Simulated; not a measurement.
# Yb (Fm-3m): phonon-mediated transition temperature

Wanted: λ, ω_log and Tc of Yb (Fm-3m). The cell shown first is a relaxed one, from steps not shown here.

Main program and level: unnamed code; DFT LDA, scalar-relativistic, plane waves, PAW, in the first sound run; inputs show where later runs differ.

**1. The cell after earlier relaxation steps**

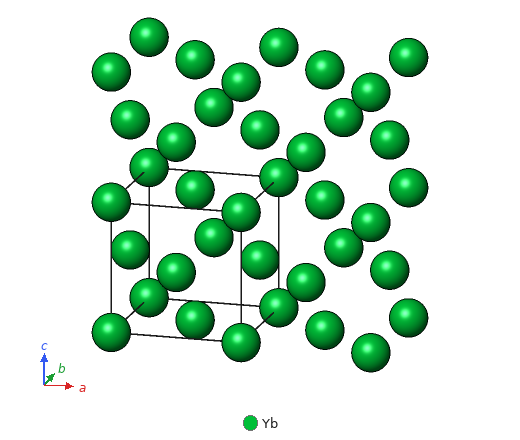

The starting structure, seen slightly off an axis (ytterbium green). 2×1×2 cells are drawn. This picture shows the conventional cell, with its axes. Some periodic images of atoms are drawn too.

Coordinates:

```cif
data_structure
_symmetry_space_group_name_H-M 'Fm-3m'
_symmetry_Int_Tables_number 225
_cell_length_a 4.8827
_cell_length_b 4.8827
_cell_length_c 4.8827
_cell_angle_alpha 90.000
_cell_angle_beta 90.000
_cell_angle_gamma 90.000
_cell_volume 116.41
loop_
_atom_site_label
_atom_site_type_symbol
_atom_site_symmetry_multiplicity
_atom_site_Wyckoff_symbol
_atom_site_fract_x
_atom_site_fract_y
_atom_site_fract_z
_atom_site_occupancy
Yb1 Yb 4 a 0.00000 0.00000 0.00000 1
```

**2. Electron–phonon run: LDA at its own relaxed cell**

The run that gives the couplings also evaluates McMillan's and Allen and Dynes's formulas and, where asked, the Eliashberg equations, over a range of μ*.

The input, input.yaml:

```yaml
crystal:
  lattice:
    - [0.0, 2.4413639636, 2.4413639636]
    - [2.4413639636, 0.0, 2.4413639636]
    - [2.4413639636, 2.4413639636, 0.0]
  atoms:
    - { symbol: Yb, position: [0.0, 0.0, 0.0] }
kpoints:
  mp_grid: { grid: [12, 12, 12] }
hamiltonian:
  xc: lda
scf:
  occupations: { method: methfessel_paxton, width: 0.2 }
output:
  eigenvalues: true
phonons:
  method: dfpt
  qmesh: [4, 4, 4]
  temperatures: { t_max: 1000, t_step: 50 }
  qpath:
    path:
      - [[0.0, 0.0, 0.0], [0.5, 0.0, 0.5], [0.625, 0.25, 0.625]]
      - [[0.375, 0.375, 0.75], [0.0, 0.0, 0.0], [0.5, 0.5, 0.5], [0.5, 0.25, 0.75], [0.5, 0.0, 0.5]]
    npoints: 6
  electrical_resistivity:
    mesh: [20, 20, 20]
    temperatures: [20.0, 50.0, 80.0, 100.0, 150.0, 200.0, 273.0, 300.0, 400.0, 500.0, 600.0, 800.0]
  superconductivity: { mesh: [20, 20, 20] }
```

The run is started by

```console
$ dft run input.yaml --threads 16 --pin off --max-ram 122880MiB --backend cuda --events-out ev --progress --plain --runs-dir out
```

Numbers of over 12 decimals in the logs are rounded to 6 here.

The log of the run:

```text
Engine: dft, aarch64-unknown-linux-gnu
Pseudopotentials: kind: paw
Pseudopotential: Yb, paw, valence charge 24, recommended cutoff 420 eV (normal), Yb.paw
Functional definition: SPW92
  exchange = slater_x
  correlation = pw_c
[...]
Crystal: 1 atoms, lattice volume = 29.102 Å³
Basis set: ecut = 420 eV, 537 PW (Γ), exchange–correlation on 48×48×48 points (8 copies of the dense FFT grid, shifted against one another)
Bands: 16, of which v1, the nominal top of the filled ones, is band 12 counted from 1 (11 counted from 0)
Symmetry: 48 space group operations
k-points: 72 of 1728
Non-local potential: Yb, projectors of the file, l = 0: 3, l = 1: 2, l = 2: 2, l = 3: 3
PAW form: soft (Blöchl's): semilocal exchange-correlation on the pseudo side does not see the compensation charge
PAW frozen core: Yb, regenerated for the run's functional, and the local potential with it (the file was generated under x = pbe(κ = 0.804, μ = 0.219515), c = pbe(β = 0.066725))
PAW one-centre angular grid: Yb, 590 points (default); XC on 64 Gauss nodes
Initial density: superposition of atomic densities (chi_scale 0.1, normalization cell)
Initial wavefunctions: pseudopotential atomic-orbital guess
[...]
Functional: x = slater, c = lda
iter 1 solved again at ethr=2.92e-5 eV; its pass at ethr=3.10e-3 eV (dr2=7.00e-3 eV) is discarded
SCF iter   1: F=—  HF=-13560.646949 eV  |F-HF|=—  |Δ(HF+E_count)|=         —  Δρ=5.26e-3  dr2=6.86e-3  ethr=2.92e-5  ⟨swp⟩=2.1  Hψ=7995  notcnv=0
preconditioner: auto → Kerker (q_TF=auto, 2.642 Å⁻¹)  [metal: Δε(μ)=0.011 eV  Ē_g=10.151 eV  σ=0.200 eV  W_gap=0.05  n_scr=14 (ndim 8)  ℏωp=32.3 eV  f_vac=0.000  D(μ)=6.83/eV (n_scr^D=136)]
SCF iter   2: F=—  HF=-13560.647790 eV  |F-HF|=—  |Δ(HF+E_count)|=   8.40e-4  S|Δr|=    0.00e0  Δρ=3.22e-3  dr2=3.33e-3  ethr=2.86e-5  ⟨swp⟩=2.0  Hψ=1664  notcnv=0
[...]
SCF iter  11: F=-13560.650583 eV  HF=-13560.650583 eV  |F-HF|=3.64e-12  |Δ(HF+E_count)|=  1.09e-11  S|Δr|=    0.00e0  Δρ=9.31e-8  dr2=1.93e-12  ethr=1.00e-12  ⟨swp⟩=5.9  Hψ=7225  notcnv=0
SCF 1 converged in 11 iterations: F = -13560.650583 eV  dr2 = 1.93e-12
  greatest PAW one-centre occupation: 0.997 electrons in one spin orbital (limit 2), on the Yb atom at site 0 (counted from 0), in its partial waves of l = 0
[...]
NSCF: frozen V_eff on 72 k-points, pencils in batches of 32, up to order 64
[...]
NSCF: frozen V_eff on 72 k-points
[...]
DFPT response loops at q = (0, 0, 0) (fractional): preconditioner auto → Kerker (q_TF=auto, 2.642 Å⁻¹) (partly filled bands, converged f_vac=0.000); β = 1.00, the filter's whole step (`scf.mixing.beta` (0.50) is not read by the response loops under this deck's `scf.mixing.preconditioner`; to damp them name `kerker` or `kerker_dos`, under which they read `scf.mixing.beta`, and type it under 1.00, their step now; both keys bind the ground state too); Anderson in place of MSR1; while a model of the screening serves, it and β = 1 on shorter waves in the place of filter and β
[...]
NSCF: frozen V_eff on 72 k-points
[...]
DFPT response loops at q = (0, 0, 0.25) (fractional): mixed as the last ones told, above
[...]
DFPT response loops at q = (0, 0, -0.5) (fractional): mixed as the last ones told, above
[...]
DFPT response loops at q = (0, 0.25, 0.25) (fractional): mixed as the last ones told, above
[...]
DFPT response loops at q = (0, 0.25, -0.5) (fractional): mixed as the last ones told, above
[...]
DFPT response loops at q = (0, 0.25, -0.25) (fractional): mixed as the last ones told, above
[...]
DFPT response loops at q = (0, -0.5, -0.5) (fractional): mixed as the last ones told, above
[...]
DFPT response loops at q = (0.25, -0.5, -0.25) (fractional): mixed as the last ones told, above
[...]
iter 1 solved again at ethr=2.92e-5 eV; its pass at ethr=3.10e-3 eV (dr2=7.00e-3 eV) is discarded
SCF iter   1: F=—  HF=-13560.646949 eV  |F-HF|=—  |Δ(HF+E_count)|=         —  Δρ=5.26e-3  dr2=6.86e-3  ethr=2.92e-5  ⟨swp⟩=2.1  Hψ=7995  notcnv=0
SCF iter   2: F=—  HF=-13560.647790 eV  |F-HF|=—  |Δ(HF+E_count)|=   8.40e-4  S|Δr|=    0.00e0  Δρ=3.22e-3  dr2=3.33e-3  ethr=2.86e-5  ⟨swp⟩=2.0  Hψ=1664  notcnv=0
SCF iter   3: F=—  HF=-13560.650766 eV  |F-HF|=—  |Δ(HF+E_count)|=   2.98e-3  S|Δr|=    0.00e0  Δρ=1.64e-3  dr2=9.11e-4  ethr=1.39e-5  ⟨swp⟩=2.0  Hψ=2016  notcnv=0
[...]
SCF 2 converged in 11 iterations: F = -13560.650583 eV  dr2 = 1.98e-12
[...]
SCF converged after 11 iterations
[...]
mean free path at 50 K (of a tensor a third of its trace): 35.2 nm by what each carries, 29.8 by the Fermi surface alone
  Hall coefficient in a weak field at 50 K (a third of the trace): 1.617e-9 m³/C (as a tensor it moves by 6.3 % between the two finest meshes); by each state's relaxation time: 1.592e-9 m³/C; by a constant relaxation time: 1.049e-9 m³/C
  mean free path at 80 K (of a tensor a third of its trace): 19.0 nm by what each carries, 16.4 by the Fermi surface alone
  Hall coefficient in a weak field at 80 K (a third of the trace): 1.463e-9 m³/C (as a tensor it moves by 5.6 % between the two finest meshes); by each state's relaxation time: 1.450e-9 m³/C; by a constant relaxation time: 1.028e-9 m³/C
  mean free path at 100 K (of a tensor a third of its trace): 14.9 nm by what each carries, 12.8 by the Fermi surface alone
  Hall coefficient in a weak field at 100 K (a third of the trace): 1.411e-9 m³/C (as a tensor it moves by 5.4 % between the two finest meshes); by each state's relaxation time: 1.401e-9 m³/C; by a constant relaxation time: 1.012e-9 m³/C
  mean free path at 150 K (of a tensor a third of its trace): 10.0 nm by what each carries, 8.57 by the Fermi surface alone
  Hall coefficient in a weak field at 150 K (a third of the trace): 1.315e-9 m³/C (as a tensor it moves by 5.4 % between the two finest meshes); by each state's relaxation time: 1.311e-9 m³/C; by a constant relaxation time: 9.685e-10 m³/C
  mean free path at 200 K (of a tensor a third of its trace): 7.79 nm by what each carries, 6.57 by the Fermi surface alone
  Hall coefficient in a weak field at 200 K (a third of the trace): 1.232e-9 m³/C (as a tensor it moves by 5.6 % between the two finest meshes); by each state's relaxation time: 1.232e-9 m³/C; by a constant relaxation time: 9.196e-10 m³/C
  mean free path at 273 K (of a tensor a third of its trace): 6.03 nm by what each carries, 5.00 by the Fermi surface alone
  Hall coefficient in a weak field at 273 K (a third of the trace): 1.114e-9 m³/C (as a tensor it moves by 5.7 % between the two finest meshes); by each state's relaxation time: 1.118e-9 m³/C; by a constant relaxation time: 8.356e-10 m³/C
  mean free path at 300 K (of a tensor a third of its trace): 5.59 nm by what each carries, 4.62 by the Fermi surface alone
  Hall coefficient in a weak field at 300 K (a third of the trace): 1.071e-9 m³/C (as a tensor it moves by 5.7 % between the two finest meshes); by each state's relaxation time: 1.076e-9 m³/C; by a constant relaxation time: 8.004e-10 m³/C
  mean free path at 400 K (of a tensor a third of its trace): 4.43 nm by what each carries, 3.63 by the Fermi surface alone
  Hall coefficient in a weak field at 400 K (a third of the trace): 9.287e-10 m³/C (as a tensor it moves by 5.7 % between the two finest meshes); by each state's relaxation time: 9.358e-10 m³/C; by a constant relaxation time: 6.531e-10 m³/C
  mean free path at 500 K (of a tensor a third of its trace): 3.63 nm by what each carries, 2.98 by the Fermi surface alone
  Hall coefficient in a weak field at 500 K (a third of the trace): 8.055e-10 m³/C (as a tensor it moves by 6.3 % between the two finest meshes); by each state's relaxation time: 8.140e-10 m³/C; by a constant relaxation time: 4.773e-10 m³/C
  mean free path at 600 K (of a tensor a third of its trace): 3.03 nm by what each carries, 2.49 by the Fermi surface alone
  Hall coefficient in a weak field at 600 K (a third of the trace): 6.898e-10 m³/C (as a tensor it moves by 7.3 % between the two finest meshes); by each state's relaxation time: 6.989e-10 m³/C; by a constant relaxation time: 2.731e-10 m³/C
  mean free path at 800 K (of a tensor a third of its trace): 2.18 nm by what each carries, 1.84 by the Fermi surface alone
  Hall coefficient in a weak field at 800 K (a third of the trace): 4.614e-10 m³/C (as a tensor it moves by 10.4 % between the two finest meshes); by each state's relaxation time: 4.675e-10 m³/C; by a constant relaxation time: -1.073e-10 m³/C
  the resistivity times a path that all electrons share, by the Fermi surface of the deck's mesh alone (a third of the trace): 1.690e-15 Ω·m²
  not converged in the mesh (λ_tr; the resistivity at 20 K by 28.47 %; the resistivity at 50 K by 28.11 %; the resistivity at 80 K by 28.83 %; the resistivity at 100 K by 29.38 %; the resistivity at 150 K by 30.43 %; the resistivity at 200 K by 30.82 %; the resistivity at 273 K by 30.42 %; the resistivity at 300 K by 30.07 %; the resistivity at 400 K by 28.09 %; the resistivity at 500 K by 25.55 %; the resistivity at [...]
  vibrations of 64 cells: unjudged by the run; compare a larger repeat
  the changes of the potential over all sites missed a rigid shift's by 0.00 % (the site terms' by 0.00 %)
--- Superconductivity: potentials and phonons of a 4×4×4 supercell ---
           mesh         λ    ħω_log (meV)  μ* declared at (meV)
       20×20×20    0.2369           5.305                6.910
       10×10×10    0.2350           5.663                7.022
          5×5×5    0.1435           6.000                6.919
  λ by the species' shares of the modes' patterns: Yb 0.2369
  with the Fermi level up to 13.0 meV (the hardest mode) off, states and modes as they are: density of states 0.7980 to 0.8524 /eV of one spin and cell, λ 0.2227 to 0.2423
  transition temperature on the deck's mesh (K), isotropic and anisotropic, restricted to the Fermi surface (FSR) and over the full bandwidth (FBW), and the last with the density of states resolved in a narrower window:
        μ*   McMillan   Allen–Dynes      iso. FSR      iso. FBW    aniso. FSR    aniso. FBW  narrow window
      0.08      0.007         0.007    none_found    none_found    none_found    none_found     none_found
      0.10      0.001         0.001    none_found    none_found    none_found    none_found     none_found
      0.12      0.000         0.000    none_found    none_found    none_found    none_found     none_found
      0.13      0.000         0.000    none_found    none_found    none_found    none_found     none_found
      0.14      0.000         0.000    none_found    none_found    none_found    none_found     none_found
      0.16      0.000         0.000    none_found    none_found    none_found    none_found     none_found
      0.20      0.000         0.000    none_found    none_found    none_found    none_found     none_found
  none_found: no transition down to 0.1 K
  isotope coefficients −∂ln Tc/∂ln M under μ* = 0.13, the force constants as they are, of the isotropic transitions restricted to the Fermi surface and over the full bandwidth: Yb - and -
  converged in the mesh: between neighbouring meshes, the two finest first, λ moves by 0.81 % and 38.92 % and the anisotropic transition temperature over the full bandwidth at μ* = 0.13 by nothing (neither mesh has one) and nothing (neither mesh has one); converged means that the two finest part by at most 2.00 % and 5.00 %
  vibrations of 64 cells: unjudged by the run; compare a larger repeat
  the changes of the potential over all sites missed a rigid shift's by 0.00 % (the site terms' by 0.00 %)
```

The job ended after 90 s (1 × NVIDIA GB200 with 16 threads of Arm Neoverse V2, shared host; peak memory 18 GiB; 16 min of CPU time).

Numbers from this step:

| Quantity | Value |
| --- | --- |
| volume per atom | 29.10 Å³/atom |
| metallic on mesh | yes |
| gap on the k-mesh | 0 eV |
| zero-point energy | 0.01249 eV/cell |
| share of imaginary modes in the plain interpolation between solved wavevectors | 0 |
| highest frequency, solved or plainly interpolated | 104.7 cm⁻¹ |
| Debye temperature (second moment) | 130 K |
| resistivity at 300 K | 36.57 μΩ cm |
| coupling constant λ | 0.2369 |
| density of states at the Fermi level | 0.8402 states/eV a spin and cell |
| log mean phonon energy ħω_log | 5.305 meV |
| transport coupling constant λ_tr | 0.2569, 0.2569, 0.2569 (xx, yy, zz) |
| Drude plasma energy | 2.608, 2.608, 2.608 eV (xx, yy, zz) |
| resistivity times mean free path | 16.9, 16.9, 16.9 × 10⁻¹⁶ Ω m² (xx, yy, zz) |
| second-moment phonon energy ħω₂ | 6.91 meV |
| coupling λ by branch | 0.117, 0.0817, 0.0383 (branches by rank of frequency) |

An empty cell: under 1 mK by a formula, or no transition down to the floor of the Eliashberg search. Transition temperatures:

| μ* | McMillan Tc (K) | Allen–Dynes Tc (K) |
| --- | --- | --- |
| 0.08 | 0.00726 | 0.00732 |
| 0.1 | 0.00138 | 0.00139 |
| 0.12 | - | - |
| 0.13 | - | - |
| 0.14 | - | - |
| 0.16 | - | - |
| 0.2 | - | - |

(Continued in part 2 of 2.)

[Logs are printed without paths, hosts, clocks, repeated set-up lines and the standing remarks that a program may print on its own settings, such as how far it seeks lower states.]

[Hosts, paths, dates, database ids (printed as entryN), source tags and the programs' standing remarks are cut or masked in the printed files.]
